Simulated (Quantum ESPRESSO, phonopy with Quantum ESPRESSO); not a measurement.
# NaCl (Fm-3m): a volume series of phonon spectra, part 7 of 8

Aim: how the vibrations of NaCl shift with volume, and the expansion that follows.

Measurements to reproduce:
- volume expansion coefficient 121.2 1e-6/K near room temperature (given in “Descriptors for thermal expansion in solids”, 2017, arXiv:1701.03966)
- volume expansion coefficient 119.1 1e-6/K and heat capacity C_P per formula unit 50.54 J/mol/K near room temperature (given in “High-Throughput Prediction of Finite-Temperature Properties using the Quasi-Harmonic Approximation”, 2016, arXiv:1603.06924)

Quantum ESPRESSO 7.5; DFT PBEsol, scalar-relativistic, plane waves, PseudoDojo norm-conserving pseudopotentials.

So far. Step 17 (Ground state at this cell, V/V0 1.03): The run ends at a pressure of -0.71 GPa. Step 18 (Zone-centre response): The Born charges sum to zero within 2.0e-4 e; the rest is removed before use. Acoustic frequencies in this log differ from zero by the error of the sum rule, which ph.x does not impose. This version of ph.x has a suspected fault in its gradient-corrected response, so the tensors carry some doubt.

The database entry behind the starting cell differs from later determinations by our own check (an axis about 0.4 % short against later determinations), so it need not match the best structure at ambient conditions.

## Step 19: A displaced supercell

One atom (for the harmonic constants) or a pair of atoms (for the cubic ones) is moved by a few hundredths of an ångström; the forces on all atoms give a column of force constants. The threshold is tight because the forces are small.

System of this step: NaCl. Symmetry: Imm2, No. 44, orthorhombic system. Conventional cell: a = 8.003 Å, b = 11.318 Å, c = 8.003 Å, α = 90.00°, β = 90.00°, γ = 90.00°. Nearest to Na lie 6 Cl at 2.82 to 2.84 Å. Na has 6 Cl at 2.83 Å nearest. Nearest to Na lie 6 Cl at 2.83 Å. Nearest to Cl lie 6 Na at 2.83 Å. Farther neighbours and most contacts between anions are not listed.

disp-00001.in reads:

```
 &control
    calculation='scf',
    prefix='x',
    outdir='./tmp',
    pseudo_dir='./pseudo',
    tprnfor=.true.,
    disk_io='none',
 /
 &system
    ibrav=0,
    nat=16,
    ntyp=2,
    ecutwfc=88.0,
    occupations='fixed',
    nbnd=66,
 /
 &electrons
    conv_thr=1.0d-11,
    mixing_beta=0.7,
    electron_maxstep=100,
 /
ATOMIC_SPECIES
 Na     22.9898  Na.upf
 Cl     35.4500  Cl.upf
CELL_PARAMETERS angstrom
     0.000000000    5.659163331    5.659163331
     5.659163331    0.000000000    5.659163331
     5.659163331    5.659163331    0.000000000
ATOMIC_POSITIONS crystal
 Na     0.002498980   0.000000000   0.000000000
 Na     0.500000000   0.000000000   0.000000000
 Na     0.000000000   0.500000000   0.000000000
 Na     0.500000000   0.500000000   0.000000000
 Na     0.000000000   0.000000000   0.500000000
 Na     0.500000000   0.000000000   0.500000000
 Na     0.000000000   0.500000000   0.500000000
 Na     0.500000000   0.500000000   0.500000000
 Cl     0.250000000   0.250000000   0.250000000
 Cl     0.750000000   0.250000000   0.250000000
 Cl     0.250000000   0.750000000   0.250000000
 Cl     0.750000000   0.750000000   0.250000000
 Cl     0.250000000   0.250000000   0.750000000
 Cl     0.750000000   0.250000000   0.750000000
 Cl     0.250000000   0.750000000   0.750000000
 Cl     0.750000000   0.750000000   0.750000000
K_POINTS automatic
 3 3 3 0 0 0
```

Run with:

```console
$ OMP_NUM_THREADS=1 mpirun -n 4 pw.x -nk 4 -in disp-00001.in > disp-00001.out
```

The log of the run:

```text
[banner, memory and clock lines left out]
Program PWSCF v.7.5

     Message from routine setup:
     using ibrav=0 with symmetry is DISCOURAGED, use correct ibrav instead

     G-vector sticks info

     bravais-lattice index     =            0
     lattice parameter (alat)  =      15.1240  a.u.
     unit-cell volume          =    2446.1511 (a.u.)^3
     number of atoms/cell      =           16
     number of atomic types    =            2
     number of electrons       =       128.00
[...]
atom    1 type  1   force =    -0.00000000   -0.00118526   -0.00118526
     atom    2 type  1   force =    -0.00000000    0.00027746    0.00027746
     atom    3 type  1   force =     0.00021370   -0.00000563    0.00006373
[...]
atom   15 type  2   force =     0.00000159    0.00005616    0.00005616
     atom   16 type  2   force =     0.00000049   -0.00000500   -0.00000500

     Total force =     0.001897     Total SCF correction =     0.000001
     Message from routine punch:
     Nothing written, as per user request (disk_io='none')
[key lines of the parts left out:]
!    total energy              =    -993.97236030 Ry
convergence has been achieved in  12 iterations
```

It took 2.2 min on 4 MPI ranks of Arm Neoverse V2, shared host; 8.9 min of CPU time.

## Step 20: Lattice dynamics at this volume, V/V0 1.03

This step: DFT PBEsol, scalar-relativistic, plane waves, PseudoDojo norm-conserving pseudopotentials (phonopy with Quantum ESPRESSO 4.10.0 / 7.5).

Wall time 2.2 min (8 threads); 17 min of CPU time.

No mode is imaginary beyond numerical noise along the path. The highest zone-centre mode (no LO–TO term) moved by -7.7 % for a volume change of +3.0 %.

The time given is that of the 2 pw.x runs on displaced cells behind this step.

## Step 21: Ground state at this cell, V/V0 0.97

A tight ground state at this cell gives the energy of this member; its pressure is the stress at this cutoff, which can carry an offset from the finite basis.

This step: DFT PBEsol, scalar-relativistic, plane waves, PseudoDojo norm-conserving pseudopotentials (Quantum ESPRESSO 7.5).

System of this step: NaCl. The structure is cubic, space group Fm-3m (No. 225). The conventional cell has a = 5.547 Å, b = 5.547 Å, c = 5.547 Å, α = 90.00°, β = 90.00°, γ = 90.00°. Nearest to Na lie 6 Cl at 2.77 Å. Nearest to Cl lie 6 Na at 2.77 Å. Farther neighbours and most contacts between anions are not listed.

scf.in reads:

```
 &control
    calculation='scf',
    prefix='x',
    outdir='./tmp',
    pseudo_dir='./pseudo',
    tprnfor=.true.,
    tstress=.true.,
 /
 &system
    ibrav=0,
    nat=2,
    ntyp=2,
    ecutwfc=88.0,
    occupations='fixed',
    nbnd=10,
 /
 &electrons
    conv_thr=1.0d-12,
    mixing_beta=0.7,
    electron_maxstep=100,
 /
ATOMIC_SPECIES
 Na     22.9898  Na.upf
 Cl     35.4500  Cl.upf
CELL_PARAMETERS angstrom
     0.000000000    2.773535544    2.773535544
     2.773535544    0.000000000    2.773535544
     2.773535544    2.773535544    0.000000000
ATOMIC_POSITIONS crystal
 Na     0.000000000   0.000000000   0.000000000
 Cl     0.500000000   0.500000000   0.500000000
K_POINTS automatic
 8 8 8 0 0 0
```

Run with:

```console
$ OMP_NUM_THREADS=1 mpirun -n 8 pw.x -nk 8 -in scf.in > scf.out
```

The log of the run:

```text
[banner, memory and clock lines left out]
Program PWSCF v.7.5

     Message from routine setup:
     using ibrav=0 with symmetry is DISCOURAGED, use correct ibrav instead

     G-vector sticks info

     bravais-lattice index     =            0
     lattice parameter (alat)  =       7.4122  a.u.
     unit-cell volume          =     287.9571 (a.u.)^3
     number of atoms/cell      =            2
     number of atomic types    =            2
     number of electrons       =        16.00
[...]
atom    2 type  2   force =     0.00000000    0.00000000   -0.00000000

     Total force =     0.000000     Total SCF correction =     0.000000

     Computing stress (Cartesian axis) and pressure

          total   stress  (Ry/bohr**3)                   (kbar)     P=        8.47
   0.00005759  -0.00000000   0.00000000            8.47       -0.00        0.00
  -0.00000000   0.00005759  -0.00000000           -0.00        8.47       -0.00
  -0.00000000  -0.00000000   0.00005759           -0.00       -0.00        8.47

     XML data file, charge density, pseudopotentials, collected wavefunctions
[key lines of the parts left out:]
!    total energy              =    -124.24652498 Ry
convergence has been achieved in  11 iterations
```

Wall time 4.2 s (8 MPI ranks); 32 s of CPU time.

The run ends at a pressure of 0.85 GPa.

## Step 22: Zone-centre response

In a polar crystal the Born charges and ε∞ give the long-range dipole term that a finite supercell misses. They are those of this k-mesh and were not tested on a denser one; where the gap is small they converge slowly, and the LO modes with them.

ph.in reads:

```
phonons
 &inputph
    prefix='x',
    outdir='./tmp',
    fildyn='x.dyn',
    tr2_ph=1.0d-18,
    epsil=.true.,
 /
0.000000000 0.000000000 0.000000000
```

scf.in is that of step 21.

Run with:

```console
$ OMP_NUM_THREADS=1 mpirun -n 8 ph.x -nk 8 -in ph.in > ph.out
```

The log of the run:

```text
[banner, memory and clock lines left out]
Program PHONON v.7.5

     ./tmp/x.save/

     IMPORTANT: XC functional enforced from input :
     Exchange-correlation= PBESOL
                           (   1   4  10   8   0   0   0)
     Any further DFT definition will be discarded
     Please, verify this is what you really want

     G-vector sticks info

     Reading collected, re-writing distributed wavefunctions in ./tmp/

     Number and degeneracy of irreps per q-point
       N         xq(1)         xq(2)         xq(3)   N irreps
[...]
freq (    1) =       1.060605 [THz] =      35.377965 [cm-1]
     freq (    2) =       1.060605 [THz] =      35.377965 [cm-1]
     freq (    3) =       1.060605 [THz] =      35.377965 [cm-1]
     freq (    4) =       5.555557 [THz] =     185.313439 [cm-1]
     freq (    5) =       5.555557 [THz] =     185.313439 [cm-1]
     freq (    6) =       5.555557 [THz] =     185.313439 [cm-1]
 **************************************************************************

     Mode symmetry, O_h (m-3m)  point group:

     freq (   1-   3) =         35.4  [cm-1]   --> T_1u G_15  G_4- I
     freq (   4-   6) =        185.3  [cm-1]   --> T_1u G_15  G_4- I
```

It took 58 s on 8 MPI ranks; 7.7 min of CPU time.

ε∞:

```
2.60 0.00 0.00
0.00 2.60 0.00
0.00 0.00 2.60
```

The Born charges sum to zero within 2.3e-4 e; the rest is removed before use. Acoustic frequencies in this log differ from zero by the error of the sum rule, which ph.x does not impose. This version of ph.x has a suspected fault in its gradient-corrected response, so the tensors carry some doubt.

## Step 23: Forces on a displaced cell

One atom (for the harmonic constants) or a pair of atoms (for the cubic ones) is moved by a few hundredths of an ångström; the forces on all atoms give a column of force constants. The threshold is tight because the forces are small.

System of this step: NaCl. The structure is orthorhombic, space group Imm2 (No. 44). Conventional cell: a = 7.845 Å, b = 11.094 Å, c = 7.845 Å, α = 90.00°, β = 90.00°, γ = 90.00°. Na has 6 Cl at 2.76 to 2.79 Å nearest. Nearest to Na lie 6 Cl at 2.77 Å. Na has 6 Cl at 2.77 Å nearest. Nearest to Cl lie 6 Na at 2.77 Å. Farther neighbours and most contacts between anions are not listed.

disp-00001.in, as its differences from that of step 19:

```diff
@@ -25,7 +25,7 @@
 CELL_PARAMETERS angstrom
-     0.000000000    5.659163331    5.659163331
-     5.659163331    0.000000000    5.659163331
-     5.659163331    5.659163331    0.000000000
+     0.000000000    5.547071088    5.547071088
+     5.547071088    0.000000000    5.547071088
+     5.547071088    5.547071088    0.000000000
 ATOMIC_POSITIONS crystal
- Na     0.002498980   0.000000000   0.000000000
+ Na     0.002549478   0.000000000   0.000000000
  Na     0.500000000   0.000000000   0.000000000
```

Run with:

```console
$ OMP_NUM_THREADS=1 mpirun -n 4 pw.x -nk 4 -in disp-00001.in > disp-00001.out
```

The log of the run:

```text
[banner, memory and clock lines left out]
Program PWSCF v.7.5

     Message from routine setup:
     using ibrav=0 with symmetry is DISCOURAGED, use correct ibrav instead

     G-vector sticks info

     bravais-lattice index     =            0
     lattice parameter (alat)  =      14.8244  a.u.
     unit-cell volume          =    2303.6569 (a.u.)^3
     number of atoms/cell      =           16
     number of atomic types    =            2
     number of electrons       =       128.00
[...]
atom    1 type  1   force =    -0.00000000   -0.00148010   -0.00148010
     atom    2 type  1   force =     0.00000000    0.00029391    0.00029391
     atom    3 type  1   force =     0.00022216   -0.00000464    0.00007172
[...]
atom   15 type  2   force =     0.00000258    0.00004833    0.00004833
     atom   16 type  2   force =     0.00000042   -0.00000234   -0.00000234

     Total force =     0.002365     Total SCF correction =     0.000002
     Message from routine punch:
     Nothing written, as per user request (disk_io='none')
[key lines of the parts left out:]
!    total energy              =    -993.97213855 Ry
convergence has been achieved in  11 iterations
```

It took 1.9 min on 4 MPI ranks; 7.5 min of CPU time.

## Step 24: Lattice dynamics at this volume, V/V0 0.97

This step: DFT PBEsol, scalar-relativistic, plane waves, PseudoDojo norm-conserving pseudopotentials (phonopy with Quantum ESPRESSO 4.10.0 / 7.5).

Run time: 1.9 min. Hardware: 8 threads.

Phonopy, LO-TO term from ph.x's tensors. Phonon branches along the path, in cm⁻¹:

```csv
point,branch 1,branch 2,branch 3,branch 4,branch 5,branch 6
Γ,0,0,0,185,185,268
X,92,92,143,196,196,207
U,104,130,135,184,200,207
jump to K,104,130,135,184,200,207
Γ,0,0,0,185,185,268
L,123,123,162,162,178,234
W,119,119,140,176,205,205
X,92,92,143,196,196,207
```

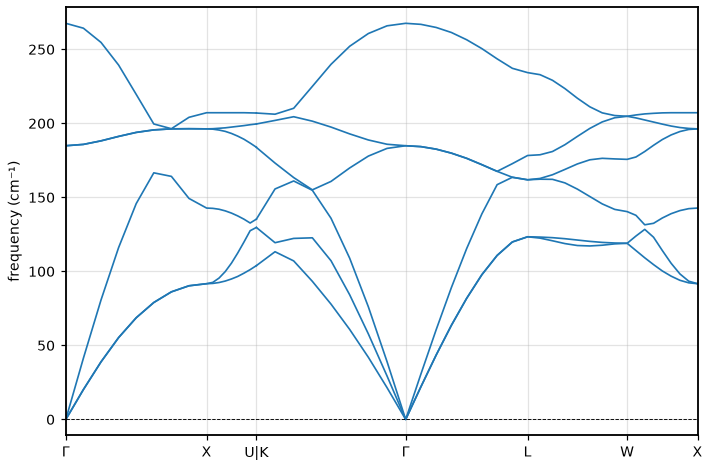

Phonon branches along the path.

No mode is imaginary beyond numerical noise along the path. The highest zone-centre mode (no LO–TO term) moved by +7.1 % for a volume change of -3.0 %.

The time given is that of the 2 pw.x runs on displaced cells behind this step.

## Step 25: Self-consistent run, V/V0 1.05

A tight ground state at this cell gives the energy of this member; its pressure is the stress at this cutoff, which can carry an offset from the finite basis.

This step: DFT PBEsol, scalar-relativistic, plane waves, PseudoDojo norm-conserving pseudopotentials (Quantum ESPRESSO 7.5).

System of this step: NaCl. Symmetry: Fm-3m, No. 225, cubic system. Conventional cell: a = 5.696 Å, b = 5.696 Å, c = 5.696 Å, α = 90.00°, β = 90.00°, γ = 90.00°. Nearest to Na lie 6 Cl at 2.85 Å. Nearest to Cl lie 6 Na at 2.85 Å. Farther neighbours and most contacts between anions are not listed.

scf.in, as its differences from that of step 22:

```diff
@@ -25,5 +25,5 @@
 CELL_PARAMETERS angstrom
-     0.000000000    2.773535544    2.773535544
-     2.773535544    0.000000000    2.773535544
-     2.773535544    2.773535544    0.000000000
+     0.000000000    2.847778832    2.847778832
+     2.847778832    0.000000000    2.847778832
+     2.847778832    2.847778832    0.000000000
 ATOMIC_POSITIONS crystal
```

Run with:

```console
$ OMP_NUM_THREADS=1 mpirun -n 8 pw.x -nk 8 -in scf.in > scf.out
```

The log of the run:

```text
[banner, memory and clock lines left out]
Program PWSCF v.7.5

     Message from routine setup:
     using ibrav=0 with symmetry is DISCOURAGED, use correct ibrav instead

     G-vector sticks info

     bravais-lattice index     =            0
     lattice parameter (alat)  =       7.6106  a.u.
     unit-cell volume          =     311.7061 (a.u.)^3
     number of atoms/cell      =            2
     number of atomic types    =            2
     number of electrons       =        16.00
[...]
atom    2 type  2   force =     0.00000000    0.00000000    0.00000000

     Total force =     0.000000     Total SCF correction =     0.000000

     Computing stress (Cartesian axis) and pressure

          total   stress  (Ry/bohr**3)                   (kbar)     P=      -11.24
  -0.00007642  -0.00000000  -0.00000000          -11.24       -0.00       -0.00
  -0.00000000  -0.00007642  -0.00000000           -0.00      -11.24       -0.00
  -0.00000000  -0.00000000  -0.00007642           -0.00       -0.00      -11.24

     XML data file, charge density, pseudopotentials, collected wavefunctions
[key lines of the parts left out:]
!    total energy              =    -124.24618475 Ry
convergence has been achieved in  11 iterations
```

Wall time 4.2 s (8 MPI ranks); 33 s of CPU time.

The run ends at a pressure of -1.12 GPa.

## Step 26: Born charges and dielectric tensor

In a polar crystal the Born charges and ε∞ give the long-range dipole term that a finite supercell misses. They are those of this k-mesh and were not tested on a denser one; where the gap is small they converge slowly, and the LO modes with them.

ph.in is that of step 22.

scf.in is that of step 25.

Run with:

```console
$ OMP_NUM_THREADS=1 mpirun -n 8 ph.x -nk 8 -in ph.in > ph.out
```

The log of the run:

```text
[banner, memory and clock lines left out]
Program PHONON v.7.5

     ./tmp/x.save/

     IMPORTANT: XC functional enforced from input :
     Exchange-correlation= PBESOL
                           (   1   4  10   8   0   0   0)
     Any further DFT definition will be discarded
     Please, verify this is what you really want

     G-vector sticks info

     Reading collected, re-writing distributed wavefunctions in ./tmp/

     Number and degeneracy of irreps per q-point
       N         xq(1)         xq(2)         xq(3)   N irreps
[...]
freq (    1) =       1.103458 [THz] =      36.807390 [cm-1]
     freq (    2) =       1.103458 [THz] =      36.807390 [cm-1]
     freq (    3) =       1.103458 [THz] =      36.807390 [cm-1]
     freq (    4) =       4.628281 [THz] =     154.382849 [cm-1]
     freq (    5) =       4.628281 [THz] =     154.382849 [cm-1]
     freq (    6) =       4.628281 [THz] =     154.382849 [cm-1]
 **************************************************************************

     Mode symmetry, O_h (m-3m)  point group:

     freq (   1-   3) =         36.8  [cm-1]   --> T_1u G_15  G_4- I
     freq (   4-   6) =        154.4  [cm-1]   --> T_1u G_15  G_4- I
```

Elapsed: 60 s, on 8 MPI ranks.

ε∞:

```
2.53 0.00 0.00
0.00 2.53 0.00
0.00 0.00 2.53
```

The Born charges sum to zero within 2.0e-4 e; the rest is removed before use. Acoustic frequencies in this log differ from zero by the error of the sum rule, which ph.x does not impose. This version of ph.x has a suspected fault in its gradient-corrected response, so the tensors carry some doubt.

## Step 27: A displaced supercell

One atom (for the harmonic constants) or a pair of atoms (for the cubic ones) is moved by a few hundredths of an ångström; the forces on all atoms give a column of force constants. The threshold is tight because the forces are small.

System of this step: NaCl. The structure is orthorhombic, space group Imm2 (No. 44). The conventional cell has a = 8.055 Å, b = 11.391 Å, c = 8.055 Å, α = 90.00°, β = 90.00°, γ = 90.00°. Nearest to Na lie 6 Cl at 2.83 to 2.86 Å. Na has 6 Cl at 2.85 Å nearest. Nearest to Na lie 6 Cl at 2.85 Å. Cl has 6 Na at 2.85 Å nearest. Farther neighbours and most contacts between anions are not listed.

disp-00001.in, as its differences from that of step 23:

```diff
@@ -25,7 +25,7 @@
 CELL_PARAMETERS angstrom
-     0.000000000    5.547071088    5.547071088
-     5.547071088    0.000000000    5.547071088
-     5.547071088    5.547071088    0.000000000
+     0.000000000    5.695557664    5.695557664
+     5.695557664    0.000000000    5.695557664
+     5.695557664    5.695557664    0.000000000
 ATOMIC_POSITIONS crystal
- Na     0.002549478   0.000000000   0.000000000
+ Na     0.002483012   0.000000000   0.000000000
  Na     0.500000000   0.000000000   0.000000000
```

Run with:

```console
$ OMP_NUM_THREADS=1 mpirun -n 4 pw.x -nk 4 -in disp-00001.in > disp-00001.out
```

The log of the run:

```text
[banner, memory and clock lines left out]
Program PWSCF v.7.5

     Message from routine setup:
     using ibrav=0 with symmetry is DISCOURAGED, use correct ibrav instead

     G-vector sticks info

     bravais-lattice index     =            0
     lattice parameter (alat)  =      15.2212  a.u.
     unit-cell volume          =    2493.6492 (a.u.)^3
     number of atoms/cell      =           16
     number of atomic types    =            2
     number of electrons       =       128.00
[...]
atom    1 type  1   force =    -0.00000000   -0.00111747   -0.00111747
     atom    2 type  1   force =     0.00000000    0.00027361    0.00027361
     atom    3 type  1   force =     0.00021105   -0.00000486    0.00006253
[...]
atom   15 type  2   force =     0.00000131    0.00005931    0.00005931
     atom   16 type  2   force =     0.00000047   -0.00000464   -0.00000464

     Total force =     0.001789     Total SCF correction =     0.000001
     Message from routine punch:
     Nothing written, as per user request (disk_io='none')
[key lines of the parts left out:]
!    total energy              =    -993.96939231 Ry
convergence has been achieved in  12 iterations
```

The job ended after 2.2 min (4 MPI ranks; 9 min of CPU time).

## Step 28: Phonons, V/V0 1.05

This step: DFT PBEsol, scalar-relativistic, plane waves, PseudoDojo norm-conserving pseudopotentials (phonopy with Quantum ESPRESSO 4.10.0 / 7.5).

Run time: 2.2 min. Hardware: 8 threads.

No mode is imaginary beyond numerical noise along the path. The highest zone-centre mode (no LO–TO term) moved by -12.1 % for a volume change of +5.0 %.

The time given is that of the 2 pw.x runs on displaced cells behind this step.

(Part 7 of 8 ends here.)

[Logs are printed without paths, hosts, clocks, repeated set-up lines and the standing remarks that a program may print on its own settings, such as how far it seeks lower states.]

[Hosts, paths, dates, database ids (printed as entryN), source tags and the programs' standing remarks are cut or masked in the printed files.]

[A step with changed settings may run another functional than the one named; its input shows which.]

[Of the runs on displaced cells, only some may be shown.]
